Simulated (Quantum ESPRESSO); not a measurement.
# Density of states of NbP by PBE and LDA

NbP (space group I4₁md, No. 109), a = 3.350 Å and c = 11.480 Å. The same cell was run in Quantum ESPRESSO with PBE and LDA. Each set counts from its own Fermi level. Curves are smoothed (Gaussian, σ = 0.1 eV).

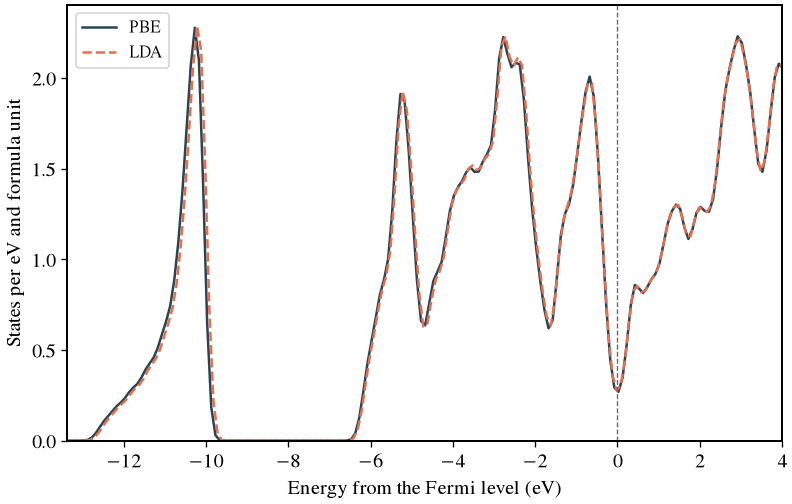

Means are taken over the group of filled bands that holds most of a shell.

```
level  states at the Fermi level (per eV and formula unit)  mean energy of filled P 3s (eV)  mean energy of filled P 3p (eV)  mean energy of filled Nb 4d (eV)
  PBE                                                 0.24                           −10.61                            −3.56                             −2.47
  LDA                                                 0.24                           −10.55                            −3.53                             −2.45
```

The mean energies in the table differ by less than 0.1 eV.

Unless a measurement is named, the values are calculated.

Wall times in the study that this comes from, which may hold more runs than are used here (NbP, 4 atoms, k-mesh 10×10×10, cutoff 544.2 eV), all on 4 MPI ranks of Arm Neoverse V2, shared host:

| program | run | level | wall time |
| --- | --- | --- | --- |
| Quantum ESPRESSO's pw.x | SCF | PBE | 39 s |
| Quantum ESPRESSO's projwfc.x | projections | PBE | 3.3 s |
| Quantum ESPRESSO's pw.x | SCF | LDA | 40 s |
| Quantum ESPRESSO's projwfc.x | projections | LDA | 3.4 s |

Each time is that of one step. Some steps read the files of earlier runs, which need not all be listed here.

[This study's Quantum ESPRESSO runs used version 7.5.]
